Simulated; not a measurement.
## SrGaSnH: a changed input and its effect

System: SrGaSnH (4 atoms in the cell).
Method of the first run: DFT, r2SCAN, PAW with the program's default frozen-core files, scalar-relativistic; levels at fixed fractional wave vectors of a strained or displaced cell, no spin polarisation.

The structure derives from an entry of the Crystallography Open Database. Text and figures count atoms from 1; the logs count them from 0 in places.

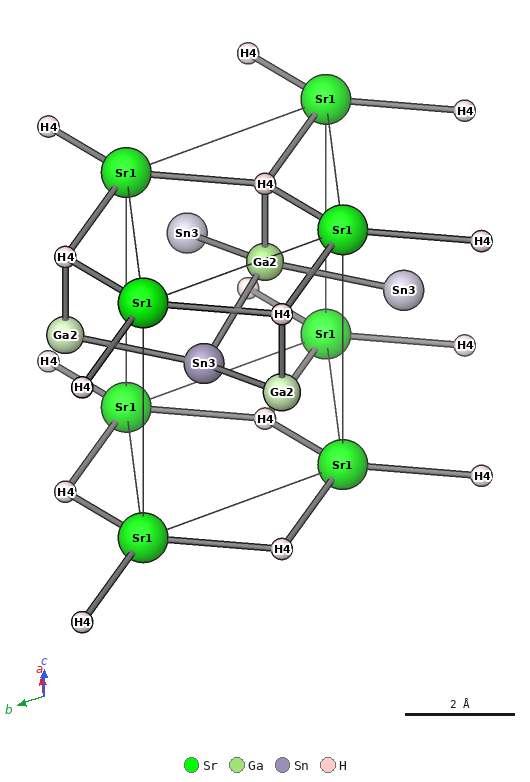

**Figure 1.** The structure (ball-and-stick view of the cell of the calculation, seen at an oblique angle; neighbours outside the cell are drawn fainter; atoms are numbered from 1 in the order of the input). An atom can appear more than once, as a periodic image. Near neighbours in the periodic cell (some may lie outside the picture): Sr has 3 H at 2.59 Å; Ga has 1 H at 1.72 Å and 3 Sn at 2.67 Å; Sn has 3 Ga at 2.67 Å; H has 1 Ga at 1.72 Å and 3 Sr at 2.59 Å.

### The input, the first run
```yaml
crystal:
  lattice:
    - [4.4479421684, 0.0, 0.0]
    - [-2.2239710842, 3.8520309124, 0.0]
    - [0.0, 0.0, 5.16106221275]
  atoms:
    - { symbol: Sr, position: [0.0, 0.0, 0.002459829528] }
    - { symbol: Ga, position: [0.666666666667, 0.333333333333, 0.59948751412] }
    - { symbol: Sn, position: [0.333333333333, 0.666666666667, 0.455495497838] }
    - { symbol: H, position: [0.666666666667, 0.333333333333, 0.931857158515] }
kpoints:
  mp_grid: { grid: [6, 6, 4] }
scf:
  occupations: { method: fixed }
  convergence: { dr2_threshold: 1.0e-10 }
hamiltonian:
  xc: r2scan
  pseudopotentials: { kind: paw }
output:
  forces: true
  stress: true
  eigenstates:
    kpoints:
      - [0.0, 0.0, 0.0]
      - [0.5, -0.5, 0.0]
      - [0.0, 0.5, 0.0]
      - [0.5, 0.0, 0.0]
      - [-0.666666667, 0.333333333, 0.0]
      - [0.0, 0.0, 0.5]
      - [-0.5, 0.0, -0.5]
      - [-0.5, 0.5, 0.5]
      - [0.0, -0.5, 0.5]
  eigenvalues: true
```

Launched with:
```bash
dft run input.yaml --threads 1 --pin off --max-ram 3072MiB --backend cpu --events-out ev --progress --plain --runs-dir out
```

Hardware: 1 thread of Intel Xeon @ 2.90GHz (Ice Lake), 64 GiB of memory available, shared host.

### Output, shortened to warnings, some set-up lines, iterations and results (the first run)
```
Basis set: ecut = 500 eV, 2257 PW (Γ), exchange–correlation on 144×144×160 points (64 copies of the dense FFT grid, shifted against one another)
Symmetry: 6 space group operations
k-points: 24 of 144 (time reversal used)
Initial density: superposition of atomic densities (neutral atoms: chi_scale 0, normalization atom), corrected by the library's trained network
[...]
SCF iter   1: F=—  HF=-13402.143201 eV  |F-HF|=—  |Δ(HF+E_count)|=         —  Δρ=6.05e-3  dr2=3.11e-2  dr2_τ=1.09e-2  ethr=1.77e-3  ⟨swp⟩=5.7  Hψ=2462  notcnv=0  defer=30
SCF iter   2: F=—  HF=-13402.191647 eV  |F-HF|=—  |Δ(HF+E_count)|=   4.84e-2  Δρ=2.47e-3  dr2=6.73e-3  dr2_τ=2.65e-4  ethr=8.18e-5  ⟨swp⟩=3.2  Hψ=1171  notcnv=0  defer=45
SCF iter   3: F=—  HF=-13402.191217 eV  |F-HF|=—  |Δ(HF+E_count)|=   4.30e-4  Δρ=1.57e-3  dr2=2.08e-3  dr2_τ=8.32e-5  ethr=1.77e-5  ⟨swp⟩=3.0  Hψ=884  notcnv=0  defer=45
SCF iter   4: F=—  HF=-13402.191373 eV  |F-HF|=—  |Δ(HF+E_count)|=   1.56e-4  Δρ=2.81e-4  dr2=5.49e-5  dr2_τ=2.75e-6  ethr=5.46e-6  ⟨swp⟩=3.2  Hψ=982  notcnv=0  defer=45
SCF iter   5: F=—  HF=-13402.191401 eV  |F-HF|=—  |Δ(HF+E_count)|=   2.74e-5  Δρ=8.41e-5  dr2=7.04e-6  dr2_τ=3.87e-7  ethr=1.44e-7  ⟨swp⟩=2.2  Hψ=1006  notcnv=0  defer=45
SCF iter   6: F=—  HF=-13402.191401 eV  |F-HF|=—  |Δ(HF+E_count)|=   5.16e-7  Δρ=1.83e-5  dr2=3.32e-7  dr2_τ=8.22e-9  ethr=1.85e-8  ⟨swp⟩=2.0  Hψ=984  notcnv=0  defer=38
SCF iter   7: F=—  HF=-13402.191397 eV  |F-HF|=—  |Δ(HF+E_count)|=   3.85e-6  Δρ=4.10e-6  dr2=1.72e-8  dr2_τ=6.94e-10  ethr=8.73e-10  ⟨swp⟩=2.0  Hψ=986  notcnv=0  defer=22
SCF iter   8: F=—  HF=-13402.191397 eV  |F-HF|=—  |Δ(HF+E_count)|=   1.21e-8  Δρ=9.99e-7  dr2=1.02e-9  dr2_τ=2.19e-11  ethr=4.53e-11  ⟨swp⟩=2.0  Hψ=959  notcnv=0  defer=22
SCF iter   9: F=-13402.191397 eV  HF=-13402.191397 eV  |F-HF|=3.64e-12  |Δ(HF+E_count)|=  7.02e-10  Δρ=2.18e-7  dr2=3.21e-11  dr2_τ=3.05e-12  ethr=1.00e-12  ⟨swp⟩=10.2  …
SCF 1 converged in 9 iterations: F = -13402.191397 eV  dr2 = 3.21e-11
NSCF: frozen V_eff on 9 k-points
SCF converged after 9 iterations
Free energy (F): -13402.191397 eV
Harris-Foulkes:  -13402.191397 eV  (|F-HF|=3.64e-12)
Internal energy: -13402.191397 eV  (E = F + TS)
E sigma→0 (E₀):  -13402.191397 eV
Fermi energy:    8.548161 eV
--- Per-component energies (eV) ---
  E_band       = -275.291531
  E_kinetic    = 562.045523
  E_local      = -3906.315537  (includes V_loc(G=0)·N_el)
  E_nonlocal   = 595.019186
  E_hartree    = 1820.339013
  E_xc         = -609.931423
  E_vxc        = -354.885192  (∫ρ·V_xc dr)
  E_paw        = -8879.656496  (= ΣΔE_a)
  E_vpaw       = -831.660215  (= ΣTr[D̂ρ^β])
  E_aug_tail   = -0.000458  (compensation charges beyond the density's cutoff)
  E_vtau       = 19.827061  (kinetic-family band-sum trace: ∫τ·v_τ [+ j·A + Jᵃ·Aᵃ] dr)
  E_ewald      = -2983.627419
  E_core_change = -0.063787  (= ΣΔE_core)
  E_smearing   = -0.000000  (= −TS)
  E_closure    = -0.000000  (closes the sum)
  Σ components = -13402.191397   (vs F -13402.191397, Δ=0.00e0)
--- Forces (eV/Å), atoms counted from 1 ---
  atom   1  Sr    -0.00000000    -0.00000000    -0.00396099
  atom   2  Ga     0.00000000    -0.00000000     0.00955505
  atom   3  Sn     0.00000000     0.00000000    -0.00226254
  atom   4  H      0.00000000     0.00000000    -0.00333070
  max |Σ_I F_I| component: 8.25e-7 eV/Å
--- Stress (GPa, compression-positive) ---
        0.015616       0.000000      -0.000000
        0.000000       0.015616      -0.000000
       -0.000000      -0.000000      -0.127346
  P = ⅓ Tr σ = -0.0320 GPa (-0.320 kbar)
```

For the second run the input was changed thus:
```diff
-    - [4.4479421684, 0.0, 0.0]
-    - [-2.2239710842, 3.8520309124, 0.0]
-    - [0.0, 0.0, 5.16106221275]
+    - [4.50109169943, 0.0, 0.0]
+    - [-2.25054584972, 3.89805975647, 0.0]
+    - [0.0, 0.0, 5.30729462912]
-    - { symbol: Sr, position: [0.0, 0.0, 0.002459829528] }
-    - { symbol: Ga, position: [0.666666666667, 0.333333333333, 0.59948751412] }
-    - { symbol: Sn, position: [0.333333333333, 0.666666666667, 0.455495497838] }
-    - { symbol: H, position: [0.666666666667, 0.333333333333, 0.931857158515] }
+    - { symbol: Sr, position: [0.0, 0.0, 0.001976154359] }
+    - { symbol: Ga, position: [0.666666666667, 0.333333333333, 0.601437134285] }
+    - { symbol: Sn, position: [0.333333333333, 0.666666666667, 0.459122181928] }
+    - { symbol: H, position: [0.666666666667, 0.333333333333, 0.926764529429] }
```

Predict how the results change.

With the same functional and potentials, the second run lies 7.8 meV per atom higher. The gap on the mesh goes from 0.76 to 0.69 eV. The pressure goes from −0.03 to −2.00 GPa. The volume per atom goes from 22.11 to 23.28 Å³. The number of SCF iterations is the same. The plane waves at Γ go from 2257 to 2365.

### Output, shortened to warnings, some set-up lines, iterations and results (the second run)
```
Basis set: ecut = 500 eV, 2365 PW (Γ), exchange–correlation on 144×144×160 points (64 copies of the dense FFT grid, shifted against one another)
Symmetry: 6 space group operations
k-points: 24 of 144 (time reversal used)
Initial density: superposition of atomic densities (neutral atoms: chi_scale 0, normalization atom), corrected by the library's trained network
[...]
SCF iter   1: F=—  HF=-13402.120009 eV  |F-HF|=—  |Δ(HF+E_count)|=         —  Δρ=6.01e-3  dr2=3.15e-2  dr2_τ=9.50e-3  ethr=1.77e-3  ⟨swp⟩=5.8  Hψ=2475  notcnv=0  defer=33
SCF iter   2: F=—  HF=-13402.160051 eV  |F-HF|=—  |Δ(HF+E_count)|=   4.00e-2  Δρ=2.43e-3  dr2=6.61e-3  dr2_τ=2.62e-4  ethr=8.29e-5  ⟨swp⟩=3.2  Hψ=1170  notcnv=0  defer=45
SCF iter   3: F=—  HF=-13402.159798 eV  |F-HF|=—  |Δ(HF+E_count)|=   2.53e-4  Δρ=1.54e-3  dr2=1.97e-3  dr2_τ=8.16e-5  ethr=1.74e-5  ⟨swp⟩=3.0  Hψ=882  notcnv=0  defer=45
SCF iter   4: F=—  HF=-13402.160026 eV  |F-HF|=—  |Δ(HF+E_count)|=   2.28e-4  Δρ=2.78e-4  dr2=6.25e-5  dr2_τ=2.80e-6  ethr=5.18e-6  ⟨swp⟩=3.2  Hψ=979  notcnv=0  defer=45
SCF iter   5: F=—  HF=-13402.160058 eV  |F-HF|=—  |Δ(HF+E_count)|=   3.16e-5  Δρ=8.22e-5  dr2=7.35e-6  dr2_τ=4.17e-7  ethr=1.64e-7  ⟨swp⟩=2.3  Hψ=1008  notcnv=0  defer=45
SCF iter   6: F=—  HF=-13402.160043 eV  |F-HF|=—  |Δ(HF+E_count)|=   1.44e-5  Δρ=1.58e-5  dr2=2.82e-7  dr2_τ=7.51e-9  ethr=1.93e-8  ⟨swp⟩=2.0  Hψ=923  notcnv=0  defer=38
SCF iter   7: F=—  HF=-13402.160052 eV  |F-HF|=—  |Δ(HF+E_count)|=   8.12e-6  Δρ=3.36e-6  dr2=1.25e-8  dr2_τ=5.69e-10  ethr=7.41e-10  ⟨swp⟩=2.0  Hψ=858  notcnv=0  defer=21
SCF iter   8: F=—  HF=-13402.160052 eV  |F-HF|=—  |Δ(HF+E_count)|=   9.73e-9  Δρ=8.35e-7  dr2=7.75e-10  dr2_τ=1.70e-11  ethr=3.29e-11  ⟨swp⟩=2.2  Hψ=984  notcnv=0  defer=21
SCF iter   9: F=-13402.160052 eV  HF=-13402.160052 eV  |F-HF|=1.09e-11  |Δ(HF+E_count)|=  4.86e-10  Δρ=2.07e-7  dr2=3.49e-11  dr2_τ=3.58e-12  ethr=1.00e-12  ⟨swp⟩=10.2  …
SCF 1 converged in 9 iterations: F = -13402.160052 eV  dr2 = 3.49e-11
NSCF: frozen V_eff on 9 k-points
SCF converged after 9 iterations
Free energy (F): -13402.160052 eV
Harris-Foulkes:  -13402.160052 eV  (|F-HF|=1.09e-11)
Internal energy: -13402.160052 eV  (E = F + TS)
E sigma→0 (E₀):  -13402.160052 eV
Fermi energy:    8.008763 eV
--- Per-component energies (eV) ---
  E_band       = -296.109891
  E_kinetic    = 560.006193
  E_local      = -4004.493509  (includes V_loc(G=0)·N_el)
  E_nonlocal   = 594.997996
  E_hartree    = 1859.490578
  E_xc         = -608.945348
  E_vxc        = -353.541281  (∫ρ·V_xc dr)
  E_paw        = -8879.769895  (= ΣΔE_a)
  E_vpaw       = -831.887507  (= ΣTr[D̂ρ^β])
  E_aug_tail   = -0.000436  (compensation charges beyond the density's cutoff)
  E_vtau       = 19.827364  (kinetic-family band-sum trace: ∫τ·v_τ [+ j·A + Jᵃ·Aᵃ] dr)
  E_ewald      = -2923.381843
  E_core_change = -0.063787  (= ΣΔE_core)
  E_smearing   = -0.000000  (= −TS)
  E_closure    = -0.000000  (closes the sum)
  Σ components = -13402.160052   (vs F -13402.160052, Δ=0.00e0)
--- Forces (eV/Å), atoms counted from 1 ---
  atom   1  Sr    -0.00000000    -0.00000000     0.00122321
  atom   2  Ga    -0.00000000    -0.00000000    -0.00145823
  atom   3  Sn     0.00000000     0.00000000    -0.00123873
  atom   4  H      0.00000000     0.00000000     0.00147498
  max |Σ_I F_I| component: 1.23e-6 eV/Å
--- Stress (GPa, compression-positive) ---
       -1.999367      -0.000000       0.000000
       -0.000000      -1.999367      -0.000000
        0.000000      -0.000000      -1.988779
  P = ⅓ Tr σ = -1.9958 GPa (-19.958 kbar)
```

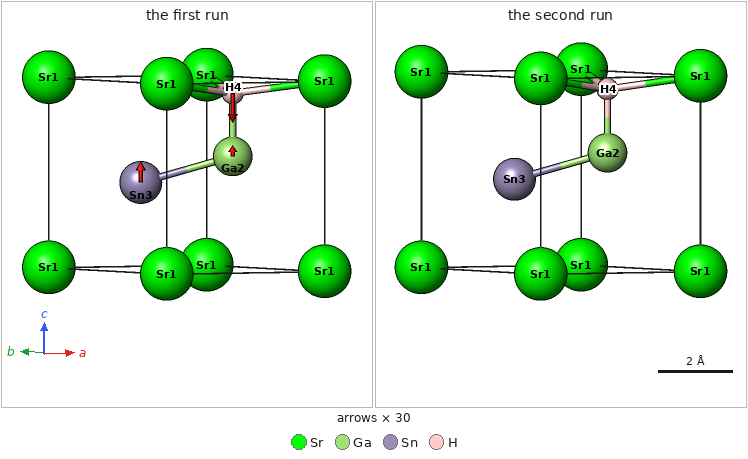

**Figure 2.** The two input geometries at one scale (ball-and-stick view of the cell of the calculation, seen at an oblique angle). The red arrows on the first give the shifts of the atoms relative to the cell, with their mean removed, magnified 30 times. H4 moves most relative to the cell: 0.027 Å. Largest moves by element: H 0.027 Å, Sn 0.019 Å, Ga 0.010 Å, Sr 0.003 Å. (The mean shift of all atoms is removed.) The drawn cell changes as follows: a = b 4.448 → 4.501 Å (+1.2 %), c 5.161 → 5.307 Å (+2.8 %); the volume changes by +5.3 %. Among the contacts that change: Sr1–H4 2.594 → 2.629 Å, Ga2–Sn3 2.673 → 2.706 Å, Ga2–H4 1.715 → 1.727 Å.

### The two runs side by side

| quantity | the first run | the second run |
| --- | --- | --- |
| outcome | converged | converged |
| free energy per atom (eV) | −3350.5478 | −3350.5400 |
| gap on the mesh (eV) | 0.76 | 0.69 |
| pressure (GPa) | −0.03 | −2.00 |
| volume per atom (Å³) | 22.11 | 23.28 |
| largest force (eV/Å) | 0.010 | 0.001 |
| SCF iterations | 9 | 9 |
| irreducible k-points | 24 | 24 |
| plane waves at Γ | 2257 | 2365 |
| wall time (shared host) | 19 s | 18 s |
